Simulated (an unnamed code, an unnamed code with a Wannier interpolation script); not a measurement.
# From a coarse GW mesh to bands everywhere: ThS2 (Pnma)

Wanted: quasiparticle gap and band widths of ThS2 (Pnma) over the whole zone.

Calculated with the unnamed code; LDA, Wannier functions and G0W0, plane waves, PAW.

## 1. Starting point

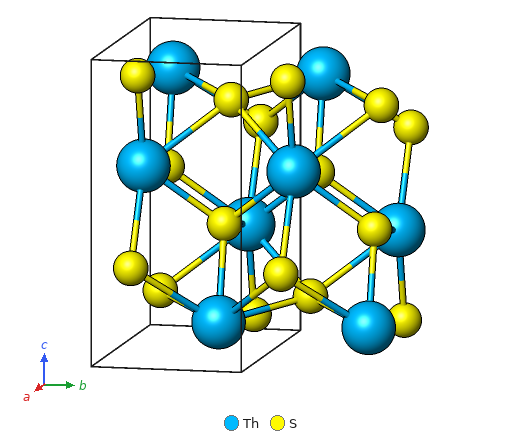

The starting structure, seen slightly off an axis (thorium blue, sulfur yellow). 1×2×1 cells are drawn.

The cell and positions come from the Crystallography Open Database and are kept as given unless a step says otherwise. Spin-orbit coupling is left out unless a step names it. The default PAW set here is soft_2. Its files were made with PBE.

## 2. LDA bands

The cheap functional maps the bands first; the places of the edges decide which points the dearer methods must see.

This step: DFT, LDA, plane waves, PAW.

input.yaml

```yaml
crystal:
  lattice:
    - [7.263, 0.0, 0.0]
    - [0.0, 4.267, 0.0]
    - [0.0, 0.0, 8.617]
  atoms:
    - { symbol: Th, position: [0.75, 0.75, 0.125] }
    - { symbol: Th, position: [0.25, 0.25, 0.875] }
    - { symbol: Th, position: [0.75, 0.25, 0.625] }
    - { symbol: Th, position: [0.25, 0.75, 0.375] }
    - { symbol: S, position: [0.15, 0.75, 0.068] }
    - { symbol: S, position: [0.85, 0.25, 0.932] }
    - { symbol: S, position: [0.35, 0.25, 0.568] }
    - { symbol: S, position: [0.65, 0.75, 0.432] }
    - { symbol: S, position: [0.535, 0.75, 0.82] }
    - { symbol: S, position: [0.465, 0.25, 0.18] }
    - { symbol: S, position: [0.965, 0.25, 0.32] }
    - { symbol: S, position: [0.035, 0.75, 0.68] }
kpoints:
  mp_grid: { grid: [2, 4, 2] }
  band_path:
    path:
      - [[0.0, 0.0, 0.0], [0.5, 0.0, 0.0], [0.5, 0.5, 0.0], [0.0, 0.5, 0.0], [0.0, 0.0, 0.0], [0.0, 0.0, 0.5], [0.5, 0.0, 0.5], [0.5, 0.5, 0.5], [0.0, 0.5, 0.5], [0.0, 0.0, 0.5]]
      - [[0.5, 0.0, 0.0], [0.5, 0.0, 0.5]]
      - [[0.0, 0.5, 0.0], [0.0, 0.5, 0.5]]
      - [[0.5, 0.5, 0.0], [0.5, 0.5, 0.5]]
    npoints: 10
hamiltonian:
  xc: lda
scf:
  occupations: { method: fermi_dirac, width: 0.02 }
  n_extra_bands: 142
output:
  eigenvalues: true
  fatbands: true
  write_density: true
  write_potential: true
  elf: true
  volumetric_format: npy
```

Launch:

```
> dft run input.yaml --threads 16 --pin off --max-ram 27648MiB --backend cpu --events-out ev --progress --plain --runs-dir out
```

Numbers of over 12 decimals in the logs are rounded to 6 here.

What it wrote:

```text
Th: projections on atomic orbitals take those of the free atom [Xe 4f14 5d10] 5f0 6s2 6p6 6d2 7s2, of charge +0.00 (hamiltonian.pseudopotentials.projection_atoms); the dataset's partial waves leave at most 9.8e-5 of an orbital's norm unspanned inside its sphere
scf.n_extra_bands = 142 over 48 filled bands (N_el = 96.0): the run solves 190 bands
Engine: dft, aarch64-unknown-linux-gnu
Pseudopotentials: kind: paw
Pseudopotential: Th, paw, valence charge 12, recommended cutoff 420 eV (normal), Th.paw
Pseudopotential: S, paw, valence charge 6, recommended cutoff 420 eV (normal), S.paw
Functional definition: SPW92
  exchange = slater_x
  correlation = pw_c
Crystal: 12 atoms, lattice volume = 267.051 Å³
Basis set: ecut = 420 eV, 5207 PW (Γ)
Bands: 190, of which v1, the nominal top of the filled ones, is band 48 counted from 1 (47 counted from 0)
Symmetry: 8 space group operations
Space group: Pnma (ITA 62), of the structure as read, at distance tolerance 6.4e-5 Å
k-points: 12 of 16
Non-local potential: Th, projectors of the file, l = 0: 3, l = 1: 2, l = 2: 2, l = 3: 3
Non-local potential: S, projectors of the file, l = 0: 2, l = 1: 2, l = 2: 2
PAW form: soft (Blöchl's): semilocal exchange-correlation on the pseudo side does not see the compensation charge
PAW frozen core: Th, regenerated for the run's functional, and the local potential with it (the file was generated under x = pbe(κ = 0.804, μ = 0.219515), c = pbe(β = 0.066725))
PAW frozen core: S, regenerated for the run's functional, and the local potential with it (the file was generated under x = pbe(κ = 0.804, μ = 0.219515), c = pbe(β = 0.066725))
PAW one-centre angular grid: Th, 590 points (default); XC on 64 Gauss nodes
PAW one-centre angular grid: S, 110 points (default); XC on 64 Gauss nodes
Initial density: superposition of atomic densities (neutral atoms: chi_scale 0, normalization atom), corrected by the library's trained network
Initial wavefunctions: pseudopotential atomic-orbital guess
Functional: x = slater, c = lda
SCF iter   1: F=—  HF=-58470.324063 eV  |F-HF|=—  |Δ(HF+E_count)|=         —  Δρ=7.89e-3  dr2=1.08e-1  ethr=1.77e-3  ⟨swp⟩=5.6  Hψ=10675  notcnv=0  defer=902
preconditioner: auto → Resta (q_TF=auto, 2.301 Å⁻¹)  ε∞=2.0  [insulator: Δε(μ)=0.476 eV  Ē_g=20.971 eV  σ=0.020 eV  W_gap=1.00  n_scr=60 (ndim 8)  ℏωp=21.3 eV  f_vac=0.000  D(μ)=0.00/eV (n_scr^D=0)  ε∞_Penn≈2.0]
SCF iter   2: F=—  HF=-58470.315621 eV  |F-HF|=—  |Δ(HF+E_count)|=   8.44e-3  Δρ=4.18e-3  dr2=3.22e-2  ethr=1.13e-4  ⟨swp⟩=2.0  Hψ=2695  notcnv=0  defer=1635
SCF iter   3: F=—  HF=-58470.313861 eV  |F-HF|=—  |Δ(HF+E_count)|=   1.76e-3  Δρ=3.61e-4  dr2=5.05e-4  ethr=3.35e-5  ⟨swp⟩=2.6  Hψ=1102  notcnv=0  defer=1636
SCF iter   4: F=—  HF=-58470.313754 eV  |F-HF|=—  |Δ(HF+E_count)|=   1.07e-4  Δρ=1.14e-4  dr2=2.82e-5  ethr=5.26e-7  ⟨swp⟩=2.0  Hψ=1144  notcnv=0  defer=1636
SCF iter   5: F=—  HF=-58470.313519 eV  |F-HF|=—  |Δ(HF+E_count)|=   2.35e-4  Δρ=2.54e-5  dr2=3.17e-6  ethr=2.94e-8  ⟨swp⟩=2.2  Hψ=1358  notcnv=0  defer=1636
SCF iter   6: F=—  HF=-58470.313518 eV  |F-HF|=—  |Δ(HF+E_count)|=   7.80e-7  Δρ=7.12e-6  dr2=1.34e-7  ethr=3.30e-9  ⟨swp⟩=2.2  Hψ=1091  notcnv=0  defer=1636
SCF iter   7: F=-58470.313518 eV  HF=-58470.313518 eV  |F-HF|=4.72e-9  |Δ(HF+E_count)|=   1.63e-8  Δρ=1.85e-6  dr2=1.09e-8  ethr=1.04e-10  ⟨swp⟩=10.6  Hψ=15700  notcnv=0
SCF 1 converged in 7 iterations: F = -58470.313518 eV  dr2 = 1.09e-8
[...]
NSCF: frozen V_eff on 124 k-points
SCF converged after 7 iterations
Free energy (F): -58470.313518 eV
Harris-Foulkes:  -58470.313518 eV  (|F-HF|=4.72e-9)
Internal energy: -58470.313518 eV  (E = F + TS)
E sigma→0 (E₀):  -58470.313518 eV
Entropy (-TS):   -0.000000 eV (-0.000 meV/atom)
Fermi energy:    11.193135 eV
--- Per-component energies (eV) ---
  E_band       = 5.587642
  E_kinetic    = 1767.589404
  E_local      = -2064.257633  (includes V_loc(G=0)·N_el)
  E_nonlocal   = 881.576891
  E_hartree    = 544.093522
  E_xc         = -2322.095453
  E_vxc        = -1426.148235  (∫ρ·V_xc dr)
  E_paw        = -51311.971352  (= ΣΔE_a)
  E_vpaw       = -241.360687  (= ΣTr[D̂ρ^β])
  E_aug_tail   = 0.000008  (compensation charges beyond the density's cutoff)
  E_ewald      = -5967.438001
  E_core_change = 2.189096  (= ΣΔE_core)
  E_smearing   = -0.000000  (= −TS)
  E_closure    = 0.000000  (closes the sum)
  Σ components = -58470.313518   (vs F -58470.313518, Δ=0.00e0)
--- Band table (eV; the first three rows and the last of 12) ---
  k-point 0: bands = [... 44 lower, 9.7849, 10.7034, 10.8609, 10.9353, 11.4505, 12.3619, 12.6618, 12.6872, ... 138 higher]
  k-point 1: bands = [... 44 lower, 10.0855, 10.0855, 10.5197, 10.5197, 11.9925, 11.9925, 12.5387, 12.5387, ... 138 higher]
  k-point 2: bands = [... 44 lower, 9.6973, 9.8373, 9.9541, 10.1883, 12.1284, 12.7919, 12.8841, 12.9844, ... 138 higher]
  k-point 11: bands = [... 44 lower, 10.0158, 10.0158, 10.0158, 10.0158, 12.9683, 12.9683, 12.9683, 12.9683, ... 138 higher]
```

Elapsed: 51 s, on 16 threads of Arm Neoverse V1, shared host; peak memory 5.5 GiB.

Numbers from this step:

```
filled bands         : 48
gap                  : 0.5152 eV
valence top at       : Γ
conduction bottom at : Γ
least direct gap     : 0.5152 eV
```

The gap is direct, at Γ.

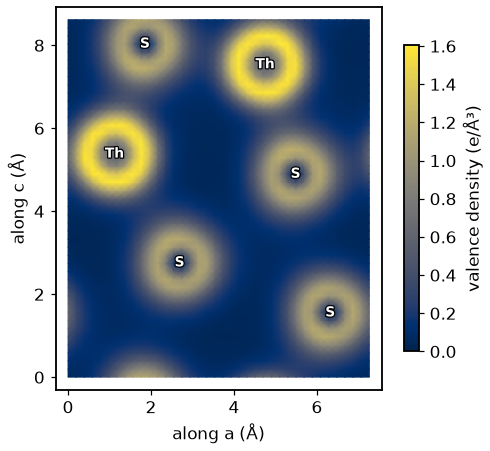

Valence density in the ac plane at fractional y = 0.250, with atoms of Th and S within 0.2 Å of it. It is the smooth field of the valence electrons, not physical close to the nuclei. The map starts off the cell's origin, so that atoms lie inside it.

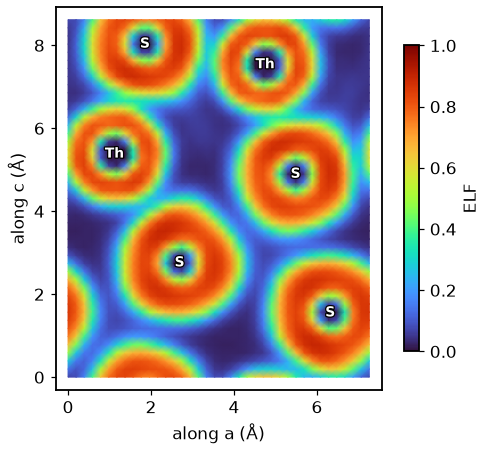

ELF in the ac plane at fractional y = 0.250, with atoms of Th and S within 0.2 Å of it. It is the smooth field of the valence electrons, not physical close to the nuclei. The map starts off the cell's origin, so that atoms lie inside it.

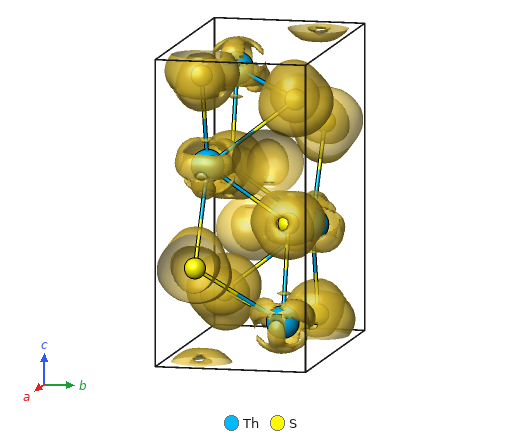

Surface of ELF = 0.82.

## 3. Wannier functions (S:3p Th:5f) on 4×8×4

Localised functions give a small Hamiltonian that interpolates between mesh points at no cost.

This step: maximally localised Wannier functions, LDA, plane waves, PAW.

input.yaml, the sections that differ from step 2:

```yaml
kpoints:
  mp_grid: { grid: [2, 4, 2] }
scf:
  occupations: { method: fixed }
  n_extra_bands: 142
output:
  wannier:
    kmesh: [4, 8, 4]
    projections: [{ species: S, l: p, shell: 3 }, { species: Th, l: f, shell: 5 }]
    minimise: true
    write_hr: true
    seedname: w
    conv_tol: 1.0e-07
    max_iter: 4000
    disentanglement:
      window: [5.59, 16.65]
      frozen_window: [5.59, 13.65]
      conv_tol: 1.0e-08
# crystal, hamiltonian: as in step 2
```

What it wrote:

```text
[...]
Crystal: 12 atoms, lattice volume = 267.051 Å³
Basis set: ecut = 420 eV, 5207 PW (Γ)
Bands: 190, of which v1, the nominal top of the filled ones, is band 48 counted from 1 (47 counted from 0)
Symmetry: 8 space group operations
[...]
k-points: 12 of 16
[...]
SCF iter   1: F=—  HF=-58470.323983 eV  |F-HF|=—  |Δ(HF+E_count)|=         —  Δρ=7.90e-3  dr2=1.10e-1  ethr=1.77e-3  ⟨swp⟩=4.1  Hψ=7492  notcnv=0  defer=1637
[...]
SCF iter   7: F=-58470.313518 eV  HF=-58470.313518 eV  |F-HF|=9.70e-9  |Δ(HF+E_count)|=   1.25e-7  Δρ=3.87e-6  dr2=3.73e-8  ethr=1.04e-10  ⟨swp⟩=13.1  Hψ=18852  notcnv=0
SCF 1 converged in 7 iterations: F = -58470.313518 eV  dr2 = 3.73e-8
[...]
NSCF: frozen V_eff on 49 k-points
the Wannier pass solved 49 of the 128 points of its mesh, and has the states at the others by symmetry: states obtained by the crystal's operations at points that were solved too leave a residual of 8.37e-13 eV (read by the count's bands and the next), within 1.11e-5 eV
SCF converged after 7 iterations
Free energy (F): -58470.313518 eV
[...]
Internal energy: -58470.313518 eV  (E = F + TS)
E sigma→0 (E₀):  -58470.313518 eV
Fermi energy:    10.935292 eV
[...]
--- Band table (eV; the first three rows and the last of 12) ---
  k-point 0: bands = [... 44 lower, 9.7849, 10.7034, 10.8610, 10.9353, 11.4505, 12.3619, 12.6618, 12.6872, ... 138 higher]
  k-point 1: bands = [... 44 lower, 10.0856, 10.0856, 10.5197, 10.5197, 11.9925, 11.9925, 12.5387, 12.5387, ... 138 higher]
  k-point 2: bands = [... 44 lower, 9.6973, 9.8374, 9.9541, 10.1883, 12.1284, 12.7919, 12.8841, 12.9845, ... 138 higher]
  k-point 11: bands = [... 44 lower, 10.0158, 10.0158, 10.0158, 10.0158, 12.9683, 12.9683, 12.9683, 12.9683, ... 138 higher]
Wannier search: line search 1 of at most 4000: gauge-dependent spread (as the search counts it) 23.5919694 Å², largest recent change 2.1e1 Å² and fall left 1.2e-1 Å² against conv_tol 1.0e-7 Å², 0 stops escaped
```

The job ended after 68 s (16 threads; peak memory 4.9 GiB).

This step gave:

```
gauge-invariant spread     : 123.8 Å²
diagonal spread            : 0.1975 Å²
off-diagonal spread        : 20.88 Å²
total spread               : 144.9 Å²
least projectability       : 0.01871
localisation steps         : 84
disentanglement steps      : 267
r.m.s. interpolation error : 4.79e-4 eV
r.m.s. error near the gap  : 5.90e-4 eV
```

Near the gap the model misses directly solved bands by 0.6 meV r.m.s. and by 6 meV at most in the window tested. This tests the starting bands, not the corrections carried with them.

Wannier functions, by row, the first 40 of 52 rows:

| function | x (Å) | y (Å) | z (Å) | spread (Å²) | nearest atom | distance (Å) |
| --- | --- | --- | --- | --- | --- | --- |
| 1 | 1.225 | 2.896 | 0.526 | 2.801 | S5 | 0.338 |
| 2 | 0.794 | 3.2 | 0.722 | 2.67 | S5 | 0.325 |
| 3 | 1.225 | 3.504 | 0.526 | 2.801 | S5 | 0.338 |
| 4 | 6.038 | 0.763 | 8.091 | 2.801 | S6 | 0.338 |
| 5 | 6.469 | 1.067 | 7.895 | 2.67 | S6 | 0.325 |
| 6 | 6.038 | 1.371 | 8.091 | 2.801 | S6 | 0.338 |
| 7 | 2.406 | 1.371 | 4.835 | 2.801 | S7 | 0.338 |
| 8 | 2.838 | 1.067 | 5.03 | 2.67 | S7 | 0.325 |
| 9 | 2.406 | 0.763 | 4.835 | 2.801 | S7 | 0.338 |
| 10 | 4.857 | 2.896 | 3.782 | 2.801 | S8 | 0.338 |
| 11 | 4.425 | 3.2 | 3.587 | 2.67 | S8 | 0.325 |
| 12 | 4.857 | 3.504 | 3.782 | 2.801 | S8 | 0.338 |
| 13 | 4.06 | 3.2 | 7.308 | 2.496 | S9 | 0.298 |
| 14 | 3.785 | 3.305 | 7.004 | 2.689 | S9 | 0.158 |
| 15 | 3.785 | 3.095 | 7.004 | 2.689 | S9 | 0.158 |
| 16 | 3.203 | 1.067 | 1.309 | 2.496 | S10 | 0.298 |
| 17 | 3.478 | 1.172 | 1.613 | 2.689 | S10 | 0.158 |
| 18 | 3.478 | 0.962 | 1.613 | 2.689 | S10 | 0.158 |
| 19 | 6.834 | 1.067 | 2.999 | 2.496 | S11 | 0.298 |
| 20 | 7.109 | 1.172 | 2.695 | 2.689 | S11 | 0.158 |
| 21 | 7.109 | 0.962 | 2.695 | 2.689 | S11 | 0.158 |
| 22 | 0.429 | 3.2 | 5.618 | 2.496 | S12 | 0.298 |
| 23 | 0.154 | 3.095 | 5.922 | 2.689 | S12 | 0.158 |
| 24 | 0.154 | 3.305 | 5.922 | 2.689 | S12 | 0.158 |
| 25 | 5.655 | 2.76 | 0.988 | 3.756 | Th1 | 0.495 |
| 26 | 5.17 | 3.2 | 1.32 | 2.592 | Th1 | 0.369 |
| 27 | 5.154 | 3.419 | 1.129 | 2.393 | Th1 | 0.37 |
| 28 | 5.805 | 3.2 | 1.303 | 2.43 | Th1 | 0.423 |
| 29 | 5.681 | 3.2 | 0.825 | 2.751 | Th1 | 0.344 |
| 30 | 5.154 | 2.981 | 1.129 | 2.393 | Th1 | 0.37 |
| 31 | 5.655 | 3.64 | 0.988 | 3.756 | Th1 | 0.495 |
| 32 | 1.608 | 1.507 | 7.628 | 3.756 | Th2 | 0.495 |
| 33 | 2.093 | 1.067 | 7.297 | 2.592 | Th2 | 0.369 |
| 34 | 2.109 | 0.848 | 7.488 | 2.393 | Th2 | 0.37 |
| 35 | 1.458 | 1.067 | 7.314 | 2.43 | Th2 | 0.423 |
| 36 | 1.582 | 1.067 | 7.792 | 2.751 | Th2 | 0.344 |
| 37 | 2.109 | 1.286 | 7.488 | 2.393 | Th2 | 0.37 |
| 38 | 1.608 | 0.627 | 7.629 | 3.756 | Th2 | 0.495 |
| 39 | 5.239 | 0.627 | 5.297 | 3.756 | Th3 | 0.495 |
| 40 | 5.725 | 1.067 | 5.629 | 2.592 | Th3 | 0.369 |

Frozen up to 2.72 eV; above it the model need not follow the bands. The electronic bands at the labelled points (eV, zero at the valence-band top):

| point | band 45 | band 46 | band 47 | band 48 | band 49 | band 50 | band 51 | band 52 |
| --- | --- | --- | --- | --- | --- | --- | --- | --- |
| Γ | -1.15 | -0.23 | -0.07 | 0.00 | 0.52 | 1.43 | 1.73 | 1.75 |
| X | -1.25 | -1.25 | -0.54 | -0.54 | 1.39 | 1.39 | 1.77 | 1.77 |
| S | -0.91 | -0.91 | -0.91 | -0.91 | 2.13 | 2.13 | 2.13 | 2.13 |
| Y | -1.32 | -1.32 | -0.60 | -0.60 | 1.86 | 1.86 | 2.11 | 2.11 |
| Γ | -1.15 | -0.23 | -0.07 | 0.00 | 0.52 | 1.43 | 1.73 | 1.75 |
| Z | -0.85 | -0.85 | -0.42 | -0.42 | 1.06 | 1.06 | 1.60 | 1.60 |
| U | -0.98 | -0.98 | -0.75 | -0.75 | 1.64 | 1.64 | 1.75 | 1.75 |
| R | -0.92 | -0.92 | -0.92 | -0.92 | 2.03 | 2.03 | 2.03 | 2.03 |
| T | -1.17 | -1.17 | -0.94 | -0.94 | 2.01 | 2.01 | 2.06 | 2.06 |
| Z | -0.85 | -0.85 | -0.42 | -0.42 | 1.06 | 1.06 | 1.60 | 1.60 |
| jump to X | -1.25 | -1.25 | -0.54 | -0.54 | 1.39 | 1.39 | 1.77 | 1.77 |
| U | -0.98 | -0.98 | -0.75 | -0.75 | 1.64 | 1.64 | 1.75 | 1.75 |
| jump to Y | -1.32 | -1.32 | -0.60 | -0.60 | 1.86 | 1.86 | 2.11 | 2.11 |
| T | -1.17 | -1.17 | -0.94 | -0.94 | 2.01 | 2.01 | 2.06 | 2.06 |
| jump to S | -0.91 | -0.91 | -0.91 | -0.91 | 2.13 | 2.13 | 2.13 | 2.13 |
| R | -0.92 | -0.92 | -0.92 | -0.92 | 2.03 | 2.03 | 2.03 | 2.03 |

The same for Kohn-Sham, solved directly:

| point | band 45 | band 46 | band 47 | band 48 | band 49 | band 50 | band 51 | band 52 |
| --- | --- | --- | --- | --- | --- | --- | --- | --- |
| Γ | -1.15 | -0.23 | -0.07 | 0.00 | 0.52 | 1.43 | 1.73 | 1.75 |
| X | -1.25 | -1.25 | -0.54 | -0.54 | 1.39 | 1.39 | 1.77 | 1.77 |
| S | -0.91 | -0.91 | -0.91 | -0.91 | 2.13 | 2.13 | 2.13 | 2.13 |
| Y | -1.32 | -1.32 | -0.60 | -0.60 | 1.86 | 1.86 | 2.11 | 2.11 |
| Γ | -1.15 | -0.23 | -0.07 | 0.00 | 0.52 | 1.43 | 1.73 | 1.75 |
| Z | -0.85 | -0.85 | -0.42 | -0.42 | 1.06 | 1.06 | 1.60 | 1.60 |
| U | -0.98 | -0.98 | -0.75 | -0.75 | 1.64 | 1.64 | 1.75 | 1.75 |
| R | -0.92 | -0.92 | -0.92 | -0.92 | 2.03 | 2.03 | 2.03 | 2.03 |
| T | -1.17 | -1.17 | -0.94 | -0.94 | 2.01 | 2.01 | 2.06 | 2.06 |
| Z | -0.85 | -0.85 | -0.42 | -0.42 | 1.06 | 1.06 | 1.60 | 1.60 |
| X | -1.25 | -1.25 | -0.54 | -0.54 | 1.39 | 1.39 | 1.77 | 1.77 |
| U | -0.98 | -0.98 | -0.75 | -0.75 | 1.64 | 1.64 | 1.75 | 1.75 |
| Y | -1.32 | -1.32 | -0.60 | -0.60 | 1.86 | 1.86 | 2.11 | 2.11 |
| T | -1.17 | -1.17 | -0.94 | -0.94 | 2.01 | 2.01 | 2.06 | 2.06 |

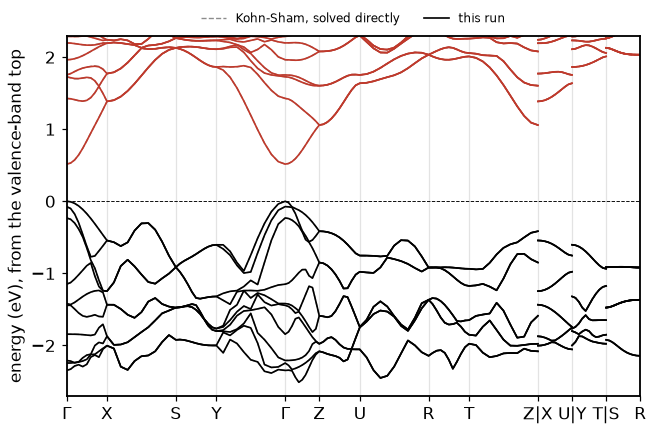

Electronic bands along the path; lines of filled and empty bands in two colours; dashed: Kohn-Sham, solved directly.

(Part 1 of 2 ends here.)

[Paths, hosts, dates, memory and timing lines, banners, echoed tables and standing remarks are left out of the program output.]

[Logs are printed without paths, hosts, clocks, repeated set-up lines and the standing remarks that a program may print on its own settings, such as how far it seeks lower states.]

[Runs of the session that timed out or met a known fault of the program may be left out.]

[Hosts, paths, dates, database ids (printed as entryN), source tags and the programs' standing remarks are cut or masked in the printed files.]
